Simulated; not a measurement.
# Redistribution: C4H8O + C3H7N → C4H9NO + C3H6

Species: C4H8O (isobutyraldehyde) `CC(C)C=O`, singlet; C3H7N (cyclopropylamine) `NC1CC1`, singlet; C4H9NO (isobutyramide) `CC(C)C(N)=O`, singlet; C3H6 (cyclopropane) `C1CC1`, singlet. The partners trade H for NH2; both sit on C, so the bond types are kept.

Shapes, held fixed at every level: PBE0-D4/def2-TZVP. Flexible molecules stand in one conformer, not always the lowest. Programs: an electronic-structure code. The zero-point and thermal change to 298 K, harmonic and unscaled (PBE0-D4/def2-TZVP), is +2.2 kJ/mol.

**What was measured.** Tabulated heats of formation (Active Thermochemical Tables, CRC Handbook of Chemistry and Physics): C4H8O -215.7 (CRC); C3H7N +77.0 (CRC); C4H9NO -282.6 (CRC); C3H6 +53.6 (ATcT) kJ/mol, which give ΔH(298 K) = -90.3 kJ/mol.

```tsv
level	kind	ΔH (kJ/mol)	computed − measured
HF/def2-TZVPP	Hartree–Fock	-92.8	-2.5
r2SCAN-D4/def2-TZVPP	meta-GGA	-103.6	-13.3
PBE0-D4/def2-TZVPP	global hybrid	-98.9	-8.6
MP2/def2-SVP	perturbation theory	-94.8	-4.5
MP2/def2-TZVPP	perturbation theory	-94.5	-4.3
CCSD/def2-SVP	coupled cluster or CI	-87.7	+2.5
CCSD/def2-TZVPP	coupled cluster or CI	-88.4	+1.8
CCSD(T)/CBS estimate	coupled cluster or CI	-90.0	+0.3
```

Nearest: CCSD(T)/CBS estimate (+0.3); farthest: r2SCAN-D4/def2-TZVPP (-13.3). 7 of 8 levels lie within 10 kJ/mol. The CBS estimate extrapolates MP2 from def2-TZVPP and def2-QZVPP and adds CCSD(T) − MP2 in the triple-zeta set, cores frozen.

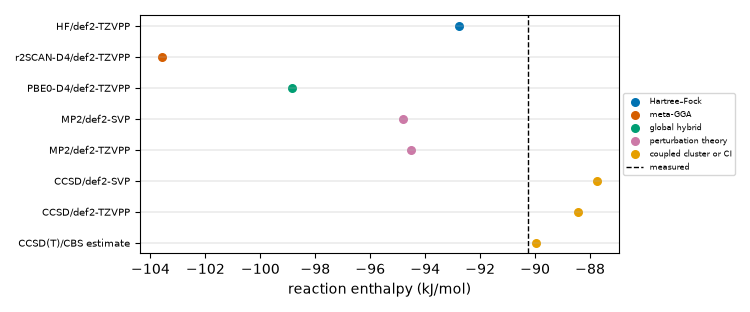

The values of the table, level by level.

Time and hardware: 20 of the runs behind this (inputs of 9 to 15 atoms) took 1.4 s to 2.2 min of wall time each (median 3.7 s), on 2 to 4 threads of various AMD EPYC, Arm Neoverse and Intel Xeon processors (where recorded), plus one NVIDIA H100 GPU for 5 of the runs. Some hosts and some GPUs were shared with other jobs. The program was a development build.
